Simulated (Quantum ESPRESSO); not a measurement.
# Band extrema and thermoelectric coefficients of MoSe2, part 2 of 5

Wanted: the gap, valleys, effective masses and constant-relaxation-time transport of MoSe2.

Quantum ESPRESSO 7.5; DFT PBE, scalar-relativistic, plane waves, PseudoDojo norm-conserving pseudopotentials.

So far. Step 2 (A first look on a coarse mesh): The cell starts compressed (8.2 GPa), and the mesh shows a gap of 0.88 eV.

The database entry behind the starting cell has ideal inner coordinates that were not refined, so it need not match the best structure at ambient conditions.

## 3. Ground state

The self-consistent density of the unstrained cell, on which its band runs build.

Input file scf.in:

```
&control
   calculation = 'scf'
   prefix = 'x'
   outdir = './tmp'
   pseudo_dir = './pseudo'
   tprnfor = .true.
   tstress = .true.
/
&system
   ibrav = 0
   nat = 6
   ntyp = 2
   ecutwfc = 86.0
   occupations = 'fixed'
   nbnd = 48
/
&electrons
   conv_thr = 1.0d-12
   mixing_beta = 0.7
   electron_maxstep = 100
/
ATOMIC_SPECIES
 Mo     95.9500  Mo.upf
 Se     78.9710  Se.upf
CELL_PARAMETERS angstrom
     3.288000000    0.000000000    0.000000000
    -1.644000000    2.847492000    0.000000000
     0.000000000    0.000000000   12.900000000
ATOMIC_POSITIONS crystal
 Mo     0.333333000   0.666667000   0.250000000
 Mo     0.666667000   0.333333000   0.750000000
 Se     0.333333000   0.666667000   0.625000000
 Se     0.666667000   0.333333000   0.125000000
 Se     0.333333000   0.666667000   0.875000000
 Se     0.666667000   0.333333000   0.375000000
K_POINTS automatic
 9 9 2 0 0 0
```

Launch:

```console
$ OMP_NUM_THREADS=1 mpirun -n 4 pw.x -nk 4 -in scf.in > scf.out
```

Log:

```text
[banner, memory and clock lines left out]
Program PWSCF v.7.5

     Message from routine setup:
     using ibrav=0 with symmetry is DISCOURAGED, use correct ibrav instead

     G-vector sticks info

     bravais-lattice index     =            0
     lattice parameter (alat)  =       6.2134  a.u.
     unit-cell volume          =     815.0432 (a.u.)^3
     number of atoms/cell      =            6
     number of atomic types    =            2
     number of electrons       =        92.00
     number of Kohn-Sham states=           48
     kinetic-energy cutoff     =      86.0000  Ry
     charge density cutoff     =     344.0000  Ry
     scf convergence threshold =      1.0E-12
     mixing beta               =       0.7000
     number of iterations used =            8  plain     mixing
     Exchange-correlation= PBE
                           (   1   4   3   4   0   0   0)

     celldm(1)=   6.213419  celldm(2)=   0.000000  celldm(3)=   0.000000
     celldm(4)=   0.000000  celldm(5)=   0.000000  celldm(6)=   0.000000

     crystal axes: (cart. coord. in units of alat)
               a(1) = (   1.000000   0.000000   0.000000 )
               a(2) = (  -0.500000   0.866026   0.000000 )
               a(3) = (   0.000000   0.000000   3.923358 )

     reciprocal axes: (cart. coord. in units 2 pi/alat)
               b(1) = (  1.000000  0.577350 -0.000000 )
               b(2) = (  0.000000  1.154700  0.000000 )
               b(3) = (  0.000000 -0.000000  0.254884 )

     PseudoPot. # 1 for Mo read from file:
     ./pseudo/Mo.upf
     Pseudo is Norm-conserving + core correction, Zval = 14.0
     Using radial grid of 1640 points,  6 beta functions with:
                l(1) =   0
                l(2) =   0
                l(3) =   1
                l(4) =   1
                l(5) =   2
                l(6) =   2

     PseudoPot. # 2 for Se read from file:
     ./pseudo/Se.upf
     Pseudo is Norm-conserving + core correction, Zval = 16.0
     Using radial grid of 1214 points,  6 beta functions with:
                l(1) =   0
                l(2) =   0
                l(3) =   1
                l(4) =   1
                l(5) =   2
                l(6) =   2

     atomic species   valence    mass     pseudopotential
     Mo               14.00    95.95000     Mo( 1.00)
     Se               16.00    78.97100     Se( 1.00)

     24 Sym. Ops., with inversion, found (12 have fractional translation)

   Cartesian axes

     site n.     atom                  positions (alat units)
         1        Mo     tau(   1) = (  -0.0000005   0.5773507   0.9808394  )
         2        Mo     tau(   2) = (   0.5000005   0.2886749   2.9425182  )
         3        Se     tau(   3) = (  -0.0000005   0.5773507   2.4520985  )
         4        Se     tau(   4) = (   0.5000005   0.2886749   0.4904197  )
         5        Se     tau(   5) = (  -0.0000005   0.5773507   3.4329380  )
         6        Se     tau(   6) = (   0.5000005   0.2886749   1.4712591  )

     number of k points=    24
                       cart. coord. in units 2pi/alat
        k(    1) = (   0.0000000   0.0000000   0.0000000), wk =   0.0123457
        k(    2) = (   0.0000000   0.0000000  -0.1274419), wk =   0.0123457
        k(    3) = (   0.0000000   0.1283000   0.0000000), wk =   0.0740741
        k(    4) = (   0.0000000   0.1283000  -0.1274419), wk =   0.0740741
        k(    5) = (   0.0000000   0.2566001   0.0000000), wk =   0.0740741
        k(    6) = (   0.0000000   0.2566001  -0.1274419), wk =   0.0740741
        k(    7) = (   0.0000000   0.3849001   0.0000000), wk =   0.0740741
        k(    8) = (   0.0000000   0.3849001  -0.1274419), wk =   0.0740741
        k(    9) = (   0.0000000   0.5132002   0.0000000), wk =   0.0740741
        k(   10) = (   0.0000000   0.5132002  -0.1274419), wk =   0.0740741
        k(   11) = (   0.1111111   0.1924501   0.0000000), wk =   0.0740741
        k(   12) = (   0.1111111   0.1924501  -0.1274419), wk =   0.0740741
        k(   13) = (   0.1111111   0.3207501   0.0000000), wk =   0.1481481
        k(   14) = (   0.1111111   0.3207501  -0.1274419), wk =   0.1481481
        k(   15) = (   0.1111111   0.4490501   0.0000000), wk =   0.1481481
        k(   16) = (   0.1111111   0.4490501  -0.1274419), wk =   0.1481481
        k(   17) = (   0.1111111   0.5773502   0.0000000), wk =   0.0740741
        k(   18) = (   0.1111111   0.5773502  -0.1274419), wk =   0.0740741
        k(   19) = (   0.2222222   0.3849001   0.0000000), wk =   0.0740741
        k(   20) = (   0.2222222   0.3849001  -0.1274419), wk =   0.0740741
        k(   21) = (   0.2222222   0.5132002   0.0000000), wk =   0.1481481
        k(   22) = (   0.2222222   0.5132002  -0.1274419), wk =   0.1481481
        k(   23) = (   0.3333333   0.5773502   0.0000000), wk =   0.0246914
        k(   24) = (   0.3333333   0.5773502  -0.1274419), wk =   0.0246914

     Dense  grid:    87911 G-vectors     FFT dimensions: (  40,  40, 144)

     Initial potential from superposition of free atoms

     starting charge      91.9968, renormalised to      92.0000
     Starting wfcs are   56 randomized atomic wfcs

     per-process dynamical memory:   115.9 Mb

     Self-consistent Calculation

     iteration #  1     ecut=    86.00 Ry     beta= 0.70
     Davidson diagonalization with overlap
     ethr =  1.00E-02,  avg # of iterations =  2.0

     Threshold (ethr) on eigenvalues was too large:
     Diagonalizing with lowered threshold

     Davidson diagonalization with overlap
     ethr =  5.72E-04,  avg # of iterations =  2.5

     total energy              =   -1251.00508008 Ry
     estimated scf accuracy    <       0.54178085 Ry

     iteration #  2     ecut=    86.00 Ry     beta= 0.70
     Davidson diagonalization with overlap
     ethr =  5.89E-04,  avg # of iterations =  7.5

     total energy              =   -1250.51390594 Ry
     estimated scf accuracy    <       5.20355539 Ry

     iteration #  3     ecut=    86.00 Ry     beta= 0.70
     Davidson diagonalization with overlap
     ethr =  5.89E-04,  avg # of iterations =  5.2

     total energy              =   -1251.26978558 Ry
     estimated scf accuracy    <       0.12785717 Ry

     iteration #  4     ecut=    86.00 Ry     beta= 0.70
     Davidson diagonalization with overlap
     ethr =  1.39E-04,  avg # of iterations =  2.2

     total energy              =   -1251.27866765 Ry
     estimated scf accuracy    <       0.02014116 Ry

     iteration #  5     ecut=    86.00 Ry     beta= 0.70
     Davidson diagonalization with overlap
     ethr =  2.19E-05,  avg # of iterations =  6.2

     total energy              =   -1251.28325849 Ry
[...]
ethr =  2.20E-07,  avg # of iterations =  5.5

     total energy              =   -1251.28347099 Ry
     estimated scf accuracy    <       0.00008496 Ry

     iteration #  8     ecut=    86.00 Ry     beta= 0.70
     Davidson diagonalization with overlap
     ethr =  9.23E-08,  avg # of iterations =  2.0

     total energy              =   -1251.28347244 Ry
     estimated scf accuracy    <       0.00001574 Ry

     iteration #  9     ecut=    86.00 Ry     beta= 0.70
     Davidson diagonalization with overlap
     ethr =  1.71E-08,  avg # of iterations =  5.2

     total energy              =   -1251.28347618 Ry
     estimated scf accuracy    <       0.00000182 Ry

     iteration # 10     ecut=    86.00 Ry     beta= 0.70
     Davidson diagonalization with overlap
     ethr =  1.98E-09,  avg # of iterations =  3.2

     total energy              =   -1251.28347638 Ry
     estimated scf accuracy    <       0.00000008 Ry

     iteration # 11     ecut=    86.00 Ry     beta= 0.70
     Davidson diagonalization with overlap
     ethr =  8.54E-11,  avg # of iterations =  5.7

     total energy              =   -1251.28347642 Ry
     estimated scf accuracy    <       0.00000009 Ry

     iteration # 12     ecut=    86.00 Ry     beta= 0.70
     Davidson diagonalization with overlap
     ethr =  8.54E-11,  avg # of iterations =  2.5

     total energy              =   -1251.28347643 Ry
     estimated scf accuracy    <          6.7E-09 Ry

     iteration # 13     ecut=    86.00 Ry     beta= 0.70
     Davidson diagonalization with overlap
     ethr =  7.34E-12,  avg # of iterations =  5.2

     total energy              =   -1251.28347643 Ry
     estimated scf accuracy    <          1.7E-09 Ry

     iteration # 14     ecut=    86.00 Ry     beta= 0.70
     Davidson diagonalization with overlap
     ethr =  1.82E-12,  avg # of iterations =  2.3

     total energy              =   -1251.28347643 Ry
     estimated scf accuracy    <          2.5E-10 Ry

     iteration # 15     ecut=    86.00 Ry     beta= 0.70
     Davidson diagonalization with overlap
     ethr =  2.76E-13,  avg # of iterations =  5.2

     total energy              =   -1251.28347643 Ry
     estimated scf accuracy    <          2.6E-11 Ry

     iteration # 16     ecut=    86.00 Ry     beta= 0.70
     Davidson diagonalization with overlap
     ethr =  1.00E-13,  avg # of iterations =  1.0

     total energy              =   -1251.28347643 Ry
     estimated scf accuracy    <          6.4E-12 Ry

     iteration # 17     ecut=    86.00 Ry     beta= 0.70
     Davidson diagonalization with overlap
     ethr =  1.00E-13,  avg # of iterations =  1.0

     End of self-consistent calculation

          k = 0.0000 0.0000 0.0000 ( 10961 PWs)   bands (ev):

   -48.2006 -48.2006 -34.8988 -34.8988 -34.8987 -34.8987 -34.8982 -34.8982
   -34.8982 -34.8982 -34.8463 -34.8463 -34.8461 -34.8461 -34.8449 -34.8449
   -34.8447 -34.8447 -34.8259 -34.8256 -34.8226 -34.8223 -22.3792 -22.3791
   -22.1994 -22.1993 -22.1993 -22.1993  -1.9872  -1.7573  -0.8725  -0.5044
     6.4527   7.4703   9.7956  10.1686  10.1686  10.1813  10.1813  11.2342
    11.2343  11.2730  11.2731  12.0225  12.2342  13.1095  15.5126  15.5126

          k = 0.0000 0.0000-0.1274 ( 10920 PWs)   bands (ev):

   -48.2006 -48.2006 -34.8988 -34.8988 -34.8988 -34.8988 -34.8982 -34.8982
   -34.8982 -34.8982 -34.8462 -34.8462 -34.8462 -34.8462 -34.8448 -34.8448
   -34.8448 -34.8448 -34.8258 -34.8257 -34.8225 -34.8224 -22.3792 -22.3791
   -22.1994 -22.1993 -22.1993 -22.1993  -1.8882  -1.8882  -0.6742  -0.6742
     6.8766   6.8766  10.1748  10.1749  10.1749  10.1749  10.7443  10.7444
    11.2536  11.2536  11.2537  11.2537  12.9135  12.9136  15.5298  15.5299

          k = 0.0000 0.1283 0.0000 ( 10954 PWs)   bands (ev):

   -48.1978 -48.1977 -34.8986 -34.8986 -34.8983 -34.8983 -34.8982 -34.8982
   -34.8977 -34.8977 -34.8464 -34.8463 -34.8462 -34.8461 -34.8452 -34.8450
   -34.8450 -34.8448 -34.8256 -34.8254 -34.8223 -34.8221 -22.3717 -22.3716
   -22.2327 -22.2326 -22.2068 -22.2068  -1.8135  -1.5867  -0.7782  -0.4275
[...]
k = 0.0000 0.1283-0.1274 ( 10960 PWs)   bands (ev):

[...]
k = 0.0000 0.2566 0.0000 ( 10956 PWs)   bands (ev):

[...]
k = 0.0000 0.2566-0.1274 ( 10974 PWs)   bands (ev):

[...]
k = 0.0000 0.3849 0.0000 ( 10998 PWs)   bands (ev):

[...]
k = 0.0000 0.3849-0.1274 ( 11002 PWs)   bands (ev):

[...]
k = 0.0000 0.5132 0.0000 ( 10996 PWs)   bands (ev):

[...]
k = 0.0000 0.5132-0.1274 ( 10996 PWs)   bands (ev):

[...]
k = 0.1111 0.1925 0.0000 ( 10953 PWs)   bands (ev):

[...]
k = 0.1111 0.1925-0.1274 ( 10972 PWs)   bands (ev):

[...]
k = 0.1111 0.3208 0.0000 ( 10962 PWs)   bands (ev):

[...]
k = 0.1111 0.3208-0.1274 ( 10976 PWs)   bands (ev):

[...]
k = 0.1111 0.4491 0.0000 ( 10988 PWs)   bands (ev):

[...]
k = 0.1111 0.4491-0.1274 ( 10980 PWs)   bands (ev):

[...]
k = 0.1111 0.5774 0.0000 ( 10966 PWs)   bands (ev):

[...]
k = 0.1111 0.5774-0.1274 ( 10980 PWs)   bands (ev):

[...]
k = 0.2222 0.3849 0.0000 ( 10983 PWs)   bands (ev):

[...]
k = 0.2222 0.3849-0.1274 ( 10982 PWs)   bands (ev):

[...]
k = 0.2222 0.5132 0.0000 ( 10978 PWs)   bands (ev):

[...]
k = 0.2222 0.5132-0.1274 ( 10980 PWs)   bands (ev):

[...]
k = 0.3333 0.5774 0.0000 ( 10941 PWs)   bands (ev):

[...]
7.2176   7.3841   7.8563   7.8563   8.3082   8.5596   9.0873   9.0873
     9.4498   9.4498  10.6497  10.6497  12.4423  12.6151  13.9930  13.9930

          k = 0.3333 0.5774-0.1274 ( 11010 PWs)   bands (ev):

   -48.1731 -48.1731 -34.8967 -34.8967 -34.8958 -34.8957 -34.8955 -34.8955
   -34.8952 -34.8952 -34.8481 -34.8481 -34.8468 -34.8468 -34.8460 -34.8460
   -34.8453 -34.8453 -34.8235 -34.8235 -34.8199 -34.8199 -22.4131 -22.4130
   -22.3718 -22.3718 -22.3067 -22.3067   0.2106   0.2106   0.3569   0.3569
     7.2923   7.2923   7.8849   7.8850   8.4420   8.4420   8.8656   8.8656
     9.7720   9.7721  10.5088  10.5088  12.5187  12.5187  13.9948  13.9948

     highest occupied, lowest unoccupied level (ev):    13.1095   13.9930

!    total energy              =   -1251.28347643 Ry
     estimated scf accuracy    <          9.1E-13 Ry

     The total energy is the sum of the following terms:
     one-electron contribution =    -648.57517063 Ry
     hartree contribution      =     355.70189309 Ry
     xc contribution           =    -235.30363722 Ry
     ewald contribution        =    -723.10656168 Ry

     convergence has been achieved in  17 iterations

     Forces acting on atoms (cartesian axes, Ry/au):

     atom    1 type  1   force =     0.00000000    0.00000000   -0.00000000
     atom    2 type  1   force =    -0.00000000   -0.00000000    0.00000000
     atom    3 type  2   force =     0.00000000    0.00000000   -0.04363034
     atom    4 type  2   force =    -0.00000000    0.00000000   -0.04363034
     atom    5 type  2   force =     0.00000000   -0.00000000    0.04363034
     atom    6 type  2   force =     0.00000000    0.00000000    0.04363034

     Total force =     0.087261     Total SCF correction =     0.000006

     Computing stress (Cartesian axis) and pressure

          total   stress  (Ry/bohr**3)                   (kbar)     P=       82.01
   0.00043536   0.00000000   0.00000000           64.04        0.00        0.00
   0.00000000   0.00043536   0.00000000            0.00       64.04        0.00
   0.00000000   0.00000000   0.00080174            0.00        0.00      117.94

     XML data file, charge density, pseudopotentials, collected wavefunctions
```

Wall time 2.9 min (4 MPI ranks of Arm Neoverse N1, shared host); peak memory 0.2 GiB.

This step gave:

```yaml
free_energy: -17024.5790 eV
pressure: 8.201 GPa
gap_on_the_ground_state_mesh: 0.8835 eV
```

Force by atom:

```tsv
atom	x (eV/Å)	y (eV/Å)	z (eV/Å)	size
Mo1	0.00	0.00	0.00	0.00
Mo2	0.00	0.00	0.00	0.00
Se3	0.00	0.00	-1.12	1.12
Se4	0.00	0.00	-1.12	1.12
Se5	0.00	0.00	1.12	1.12
Se6	0.00	0.00	1.12	1.12
```

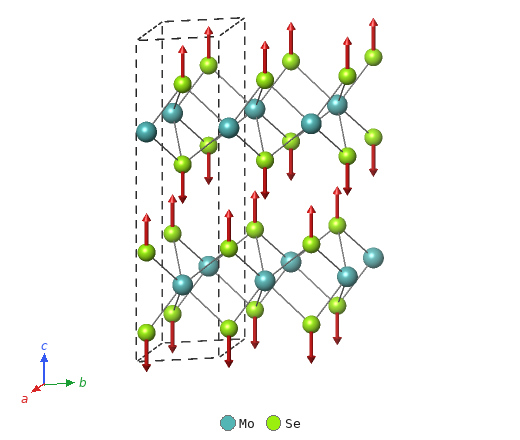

Force as arrows, the longest 1.12 eV/Å. 2×3×1 cells are drawn.

At this level the gap is 0.88 eV on the k-mesh of the self-consistent run, which can miss the band edges.

(Part 2 of 5 ends here.)

[Launcher and loader lines and one remark on files are left out of these logs.]

[Logs are printed without paths, hosts, clocks, repeated set-up lines and the standing remarks that a program may print on its own settings, such as how far it seeks lower states.]

[Hosts, paths, dates, database ids (printed as entryN), source tags and the programs' standing remarks are cut or masked in the printed files.]
